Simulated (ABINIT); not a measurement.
# BaO (Fm-3m): G0W0 in ABINIT against the screening cutoff in the self-energy

Wanted: the cheapest screening cutoff in the self-energy that holds the gap of BaO (Fm-3m).

Main program and level: ABINIT 10.8.3; LDA and many-body steps on it, plane waves.

The database entry behind the starting cell differs from later determinations by our own check (about 0.7 % short), so it need not match the best structure at ambient conditions.

## (1) The structure

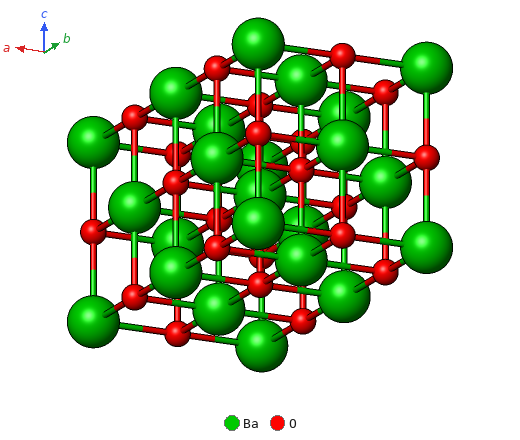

The cell as given, from a free direction (barium green, oxygen red). 1×2×1 cells are drawn. This picture shows the conventional cell, with its axes. Some periodic images of atoms are drawn too.

The cell and positions come from the Crystallography Open Database and are kept as given unless a step says otherwise. Spin-orbit coupling is left out unless a step names it.

## (2) Screening, 4×4×4 mesh, 102 bands, screening to 176.9 eV

This step: ABINIT 10.8.3; RPA screening on LDA, plane waves, norm-conserving pseudopotentials.

The RPA dielectric matrix is built and inverted for each q.

The input, run.abi:

```
acell 3*1.0 Angstrom
rprim 
  -0.000000000000 2.750000000000 2.750000000000
  2.750000000000 -0.000000000000 2.750000000000
  2.750000000000 2.750000000000 -0.000000000000
ntypat 2
znucl 56 8
natom 2
typat 1 2
xred 
  0.000000000000 0.000000000000 0.000000000000
  0.500000000000 0.500000000000 0.500000000000
pp_dirpath "pseudos"
pseudos "Ba.upf, O.upf"
ecut 36
ngkpt 4 4 4
nshiftk 1
shiftk 0 0 0
kptopt 1
chksymbreak 0
istwfk *1
occopt 1
irdwfk 1
optdriver 3
nband 102
ecuteps 6.5
inclvkb 2
awtr 1
symchi 1
indata_prefix "in"
outdata_prefix "out"
tmpdata_prefix "tmp"
```

Launch:

```sh
OMP_NUM_THREADS=1 mpirun -n 4 abinit run.abi > log
```

Output:

```text
.Version 10.8.3 of ABINIT. v10.8.2 released Aug 2026.

 Symmetries : space group Fm -3 m (#225); Bravais cF (face-center cubic)
[... echo of the input left out ...]
== DATASET  1 ==================================================================
-   mpi_nproc: 4, omp_nthreads: 1 (-1 if OMP is not activated)

--- !DatasetInfo
iteration_state: {dtset: 1, }
dimensions: {natom: 2, nkpt: 8, mband: 102, nsppol: 1, nspinor: 1, nspden: 1, mpw: 2914, }
cutoff_energies: {ecut:  36.0, pawecutdg:  -1.0, }
electrons: {nelect:   1.60000000E+01, charge:   0.00000000E+00, occopt:   1.00000000E+00, tsmear:   1.00000000E-02, }

 SCREENING: Calculation of the susceptibility and dielectric matrices

 Based on a program developped by R.W. Godby, V. Olevano, G. Onida, and L. Reining.
 Incorporated in ABINIT by V. Olevano, G.-M. Rignanese, and M. Torrent.
.Using double precision arithmetic ; gwpc =  8

[... cell and pseudopotentials left out ...]
--------------------------------------------------------------------------------

 ==== K-mesh for the wavefunctions ====
 Number of points in the irreducible wedge :     8
[... list of points left out ...]
 Together with 48 symmetry operations and time-reversal symmetry
 yields    64 points in the full Brillouin Zone.

 ==== Q-mesh for the screening function ====
 Number of points in the irreducible wedge :     8
[... list of points left out ...]
 Together with 48 symmetry operations and time-reversal symmetry
 yields    64 points in the full Brillouin Zone.

 setmesh: FFT mesh size selected  =    30x   30x   30
          total number of points  =        27000

 vcoul_init : cutoff-mode = AUXILIARY_FUNCTION
 q-points for optical limit:   1
     1)      0.000010    0.000020    0.000030

- screening: taking advantage of time-reversal symmetry
- Maximum band index for partially occupied states nbvw = 8
- Remaining bands to be divided among processors   nbcw = 94
- Number of bands treated by each node ~23

 Number of electrons calculated from density =   16.0000; Expected =   16.0000
 average of density, n =  0.057003
 r_s =    1.6119
 omega_plasma =   23.0305 [eV]

 calculating chi0 at frequencies [eV] :
  1    0.000000E+00    0.000000E+00
  2    0.000000E+00    2.303049E+01

--------------------------------------------------------------------------------
  q-point number  1        q = ( 0.000000, 0.000000, 0.000000) [r.l.u.]
--------------------------------------------------------------------------------
[... chi0 elements left out ...]
 For q-point:  0.000010 0.000020 0.000030
  dielectric constant =   4.3399
  dielectric constant without local fields =   4.8304

  Average fulfillment of the sum rule on Im[epsilon] for q-point    1 :     81.48  [%]
[... wings left out ...]
  q-point number  2        q = ( 0.250000, 0.000000, 0.000000) [r.l.u.]
--------------------------------------------------------------------------------
[... chi0 elements left out ...]
  Average fulfillment of the sum rule on Im[epsilon] for q-point    2 :     92.91  [%]

 [... 6 further q-points ...]
```

The job ended after 16 s (4 MPI ranks of Arm Neoverse V2, shared host; peak memory 0.81 GiB; 65 s of CPU time).

This step gave:

```yaml
eps_infinity_with_local_fields_on_this_mesh_along_the_program_s_q_direction: 4.340
the_same_without_local_fields: 4.830
plasma_frequency: 23.03 eV
plane_waves_in_the_screening_matrix: 229
```

Local fields lower ε∞ by 10 %. On a Γ-centred mesh this coarse the value itself is usually too large, while a short band sum pulls it down.

## (3) 0.7 Ha

This step: G0W0 on LDA, plane waves, norm-conserving pseudopotentials.

run.abi, as its differences from that of step 2:

```diff
@@ -23,8 +23,17 @@
 irdwfk 1
-optdriver 3
+optdriver 4
 nband 102
-ecuteps 6.5
-inclvkb 2
-awtr 1
-symchi 1
+gwcalctyp 0
+ecutsigx 36
+symsigma 1
+nkptgw 2
+kptgw 
+  0.5000000000 0.5000000000 0.0000000000
+  0.0000000000 0.0000000000 0.0000000000
+bdgw 
+  6 10
+  6 12
+ecuteps 0.7
+irdscr 1
+ppmodel 1
 indata_prefix "in"
```

Output:

```text
.Version 10.8.3 of ABINIT. v10.8.2 released Aug 2026.

 Symmetries : space group Fm -3 m (#225); Bravais cF (face-center cubic)
[... echo of the input left out ...]
== DATASET  1 ==================================================================
-   mpi_nproc: 4, omp_nthreads: 1 (-1 if OMP is not activated)

--- !DatasetInfo
iteration_state: {dtset: 1, }
dimensions: {natom: 2, nkpt: 8, mband: 102, nsppol: 1, nspinor: 1, nspden: 1, mpw: 2914, }
cutoff_energies: {ecut:  36.0, pawecutdg:  -1.0, }
electrons: {nelect:   1.60000000E+01, charge:   0.00000000E+00, occopt:   1.00000000E+00, tsmear:   1.00000000E-02, }

 SIGMA: Calculation of the GW corrections

 Based on a program developped by R.W. Godby, V. Olevano, G. Onida, and L. Reining.
 Incorporated in ABINIT by V. Olevano, G.-M. Rignanese, and M. Torrent.
.Using double precision arithmetic ; gwpc =  8

[... cell and pseudopotentials left out ...]
--------------------------------------------------------------------------------

 ==== K-mesh for the wavefunctions ====
 Number of points in the irreducible wedge :     8
[... list of points left out ...]
 Together with 48 symmetry operations and time-reversal symmetry
 yields    64 points in the full Brillouin Zone.

 ==== Q-mesh for screening function ====
 Number of points in the irreducible wedge :     8
[... list of points left out ...]
 Together with 48 symmetry operations and time-reversal symmetry
 yields    64 points in the full Brillouin Zone.

 vcoul_init : cutoff-mode = AUXILIARY_FUNCTION
 q-points for optical limit:   1
     1)      0.000010    0.000020    0.000030
 setmesh: FFT mesh size selected  =    40x   40x   40
          total number of points  =        64000

 Number of electrons calculated from density =   16.0000; Expected =   16.0000
 average of density, n =  0.057003
 r_s =    1.6119
 omega_plasma =   23.0305 [eV]

 === KS Band Gaps ===
  >>>> For spin  1
   Minimum direct gap =   1.8012 [eV], located at k-point      :   0.5000  0.5000  0.0000
   Fundamental gap    =   1.8012 [eV], Top of valence bands at :   0.5000  0.5000  0.0000
                                       Bottom of conduction at :   0.5000  0.5000  0.0000
 SIGMA fundamental parameters:
 PLASMON POLE MODEL  1
 number of plane-waves for SigmaX                 2891
 number of plane-waves for SigmaC and W              9
 number of plane-waves for wavefunctions          2891
 number of bands                                   102
 number of independent spin polarizations            1
 number of spinorial components                      1
 number of k-points in IBZ                           8
 number of q-points in IBZ                           8
 number of symmetry operations                      48
 number of k-points in BZ                           64
 number of q-points in BZ                           64
 number of frequencies for dSigma/dE                 9
 frequency step for dSigma/dE [eV]                0.25
 number of omega for Sigma on real axis              0
 max omega for Sigma on real axis  [eV]           0.00
 zcut for avoiding poles [eV]                     0.10

 EPSILON^-1 parameters (SCR file):
 dimension of the eps^-1 matrix on file            229
 dimension of the eps^-1 matrix used                 9
 number of plane-waves for wavefunctions          2891
 number of bands                                   102
 number of q-points in IBZ                           8
 number of frequencies                               2
 number of real frequencies                          1
 number of imag frequencies                          1

 matrix elements of self-energy operator (all in [eV])

 Perturbative Calculation

--- !SelfEnergy_ee
iteration_state: {dtset: 1, }
kpoint     : [   0.500,    0.500,    0.000, ]
spin       : 1
KS_gap     :    1.801
QP_gap     :    4.238
Delta_QP_KS:    2.437
data: !SigmaeeData |
     Band     E0 <VxcDFT>   SigX SigC(E0)      Z dSigC/dE  Sig(E)    E-E0       E
        6   5.226 -18.429 -23.463   3.362   0.837  -0.195 -19.829  -1.399   3.827
        7   5.226 -18.429 -23.463   3.362   0.837  -0.195 -19.829  -1.399   3.827
        8   5.446 -18.417 -23.293   3.274   0.840  -0.191 -19.762  -1.345   4.102
        9   7.248  -9.085  -4.483  -3.332   0.860  -0.163  -7.993   1.092   8.340
       10  11.511 -11.877  -6.696  -3.419   0.858  -0.166 -10.366   1.512  13.023

--- !SelfEnergy_ee
iteration_state: {dtset: 1, }
kpoint     : [   0.000,    0.000,    0.000, ]
spin       : 1
KS_gap     :    3.878
QP_gap     :    6.408
Delta_QP_KS:    2.530
data: !SigmaeeData |
     Band     E0 <VxcDFT>   SigX SigC(E0)      Z dSigC/dE  Sig(E)    E-E0       E
        6   4.993 -18.277 -23.455   3.445   0.835  -0.198 -19.723  -1.446   3.547
[...]
10  10.087 -10.115  -4.929  -3.540   0.857  -0.167  -8.704   1.410  11.497
       11  10.087 -10.115  -4.929  -3.540   0.857  -0.167  -8.704   1.410  11.497
       12  10.087 -10.115  -4.929  -3.540   0.857  -0.167  -8.704   1.410  11.497

== END DATASET(S) ==============================================================
================================================================================

 -outvars: echo values of variables after computation  --------
           etotal      0.0000000000E+00
            nband         102
             nkpt           8
          spgroup         225
 [... the other variables as echoed above ...]

 Calculation completed.
```

Wall time 2.7 s (4 MPI ranks); peak memory 0.15 GiB; 11 s of CPU time.

Numbers from this step:

| Item | Value |
| --- | --- |
| G0W0 gap on the points computed | 4.238 eV |
| starting gap on the mesh | 1.801 eV |
| k of the valence top | 0.5, 0.5, 0 |
| k of the conduction bottom | 0.5, 0.5, 0 |
| Z at the valence top | 0.84 |
| Z at the conduction bottom | 0.86 |
| least direct G0W0 gap on the computed points | 4.238 eV |

## (4) 1.3 Ha

run.abi, as its differences from that of step 3:

```diff
@@ -35,3 +35,3 @@
   6 12
-ecuteps 0.7
+ecuteps 1.3
 irdscr 1
```

Output:

```text
.Version 10.8.3 of ABINIT. v10.8.2 released Aug 2026.

 Symmetries : space group Fm -3 m (#225); Bravais cF (face-center cubic)
[... echo of the input left out ...]
== DATASET  1 ==================================================================
-   mpi_nproc: 4, omp_nthreads: 1 (-1 if OMP is not activated)

--- !DatasetInfo
iteration_state: {dtset: 1, }
dimensions: {natom: 2, nkpt: 8, mband: 102, nsppol: 1, nspinor: 1, nspden: 1, mpw: 2914, }
cutoff_energies: {ecut:  36.0, pawecutdg:  -1.0, }
electrons: {nelect:   1.60000000E+01, charge:   0.00000000E+00, occopt:   1.00000000E+00, tsmear:   1.00000000E-02, }

 SIGMA: Calculation of the GW corrections

 Based on a program developped by R.W. Godby, V. Olevano, G. Onida, and L. Reining.
 Incorporated in ABINIT by V. Olevano, G.-M. Rignanese, and M. Torrent.
.Using double precision arithmetic ; gwpc =  8

[... cell and pseudopotentials left out ...]
--------------------------------------------------------------------------------

 ==== K-mesh for the wavefunctions ====
 Number of points in the irreducible wedge :     8
[... list of points left out ...]
 Together with 48 symmetry operations and time-reversal symmetry
 yields    64 points in the full Brillouin Zone.

 ==== Q-mesh for screening function ====
 Number of points in the irreducible wedge :     8
[... list of points left out ...]
 Together with 48 symmetry operations and time-reversal symmetry
 yields    64 points in the full Brillouin Zone.

 vcoul_init : cutoff-mode = AUXILIARY_FUNCTION
 q-points for optical limit:   1
     1)      0.000010    0.000020    0.000030
 setmesh: FFT mesh size selected  =    40x   40x   40
          total number of points  =        64000

 Number of electrons calculated from density =   16.0000; Expected =   16.0000
[...]
number of omega for Sigma on real axis              0
 max omega for Sigma on real axis  [eV]           0.00
 zcut for avoiding poles [eV]                     0.10

 EPSILON^-1 parameters (SCR file):
 dimension of the eps^-1 matrix on file            229
 dimension of the eps^-1 matrix used                15
 number of plane-waves for wavefunctions          2891
 number of bands                                   102
 number of q-points in IBZ                           8
 number of frequencies                               2
 number of real frequencies                          1
 number of imag frequencies                          1

 matrix elements of self-energy operator (all in [eV])

 Perturbative Calculation

--- !SelfEnergy_ee
iteration_state: {dtset: 1, }
kpoint     : [   0.500,    0.500,    0.000, ]
spin       : 1
KS_gap     :    1.801
QP_gap     :    3.699
Delta_QP_KS:    1.898
data: !SigmaeeData |
     Band     E0 <VxcDFT>   SigX SigC(E0)      Z dSigC/dE  Sig(E)    E-E0       E
        6   5.226 -18.429 -23.463   3.752   0.815  -0.227 -19.474  -1.045   4.182
        7   5.226 -18.429 -23.463   3.752   0.815  -0.227 -19.474  -1.045   4.182
        8   5.446 -18.417 -23.293   3.632   0.818  -0.222 -19.435  -1.017   4.429
[...]
--- !SelfEnergy_ee
iteration_state: {dtset: 1, }
kpoint     : [   0.000,    0.000,    0.000, ]
spin       : 1
KS_gap     :    3.878
QP_gap     :    5.679
Delta_QP_KS:    1.801
data: !SigmaeeData |
     Band     E0 <VxcDFT>   SigX SigC(E0)      Z dSigC/dE  Sig(E)    E-E0       E
[...]
11  10.087 -10.115  -4.929  -3.796   0.847  -0.180  -8.937   1.178  11.265
       12  10.087 -10.115  -4.929  -3.796   0.847  -0.180  -8.937   1.178  11.265

== END DATASET(S) ==============================================================
================================================================================

 -outvars: echo values of variables after computation  --------
           etotal      0.0000000000E+00
            nband         102
             nkpt           8
          spgroup         225
 [... the other variables as echoed above ...]

 Calculation completed.
```

Elapsed: 2.7 s, on 4 MPI ranks; peak memory 0.15 GiB.

This step gave:

```
G0W0 gap on the points computed              : 3.699 eV
starting gap on the mesh                     : 1.801 eV
k of the valence top                         : 0.5, 0.5, 0
k of the conduction bottom                   : 0.5, 0.5, 0
Z at the valence top                         : 0.818
Z at the conduction bottom                   : 0.85
least direct G0W0 gap on the computed points : 3.699 eV
```

## (5) 2.3 Ha

The self-energy is evaluated for the states that the input lists, and the levels follow from it, in one-shot runs by the linearised quasiparticle equation.

run.abi, as its differences from that of step 4:

```diff
@@ -35,3 +35,3 @@
   6 12
-ecuteps 1.3
+ecuteps 2.3
 irdscr 1
```

Output:

```text
.Version 10.8.3 of ABINIT. v10.8.2 released Aug 2026.

 Symmetries : space group Fm -3 m (#225); Bravais cF (face-center cubic)
[... echo of the input left out ...]
== DATASET  1 ==================================================================
-   mpi_nproc: 4, omp_nthreads: 1 (-1 if OMP is not activated)

--- !DatasetInfo
iteration_state: {dtset: 1, }
dimensions: {natom: 2, nkpt: 8, mband: 102, nsppol: 1, nspinor: 1, nspden: 1, mpw: 2914, }
cutoff_energies: {ecut:  36.0, pawecutdg:  -1.0, }
[...]
Band     E0 <VxcDFT>   SigX SigC(E0)      Z dSigC/dE  Sig(E)    E-E0       E
[...]
11  10.087 -10.115  -4.929  -4.026   0.841  -0.189  -9.139   0.976  11.062
       12  10.087 -10.115  -4.929  -4.026   0.841  -0.189  -9.139   0.976  11.062

== END DATASET(S) ==============================================================
================================================================================

 -outvars: echo values of variables after computation  --------
           etotal      0.0000000000E+00
            nband         102
             nkpt           8
          spgroup         225
 [... the other variables as echoed above ...]

 Calculation completed.
```

The job ended after 3 s (4 MPI ranks; peak memory 0.15 GiB; 12 s of CPU time).

This step gave:

```yaml
g0w0_gap_on_the_points_computed: 3.21 eV
starting_gap_on_the_mesh: 1.801 eV
k_of_the_valence_top: 0.5, 0.5, 0
k_of_the_conduction_bottom: 0.5, 0.5, 0
least_direct_g0w0_gap_on_the_computed_points: 3.21 eV
```

The gap on the mesh goes from 1.80 eV to 3.21 eV, a correction of +1.41 eV.

[end of part 1 of 2]

[Paths, hosts, dates, memory and timing lines, banners, echoed tables and standing remarks are left out of the program output.]

[Logs are printed without paths, hosts, clocks, repeated set-up lines and the standing remarks that a program may print on its own settings, such as how far it seeks lower states.]

[Runs of the session that timed out or met a known fault of the program may be left out.]

[Hosts, paths, dates, database ids (printed as entryN), source tags and the programs' standing remarks are cut or masked in the printed files.]

[G0W0 gaps are taken among the corrected bands and points alone; a level outside them can change the order at an edge.]

[Where the unnamed code stands beside ABINIT at settings called matched, ABINIT's density can come from a denser mesh and the files from another edition; pairs whose starting gaps differed by over 0.03 eV were left out, so agreement reads better than it is.]
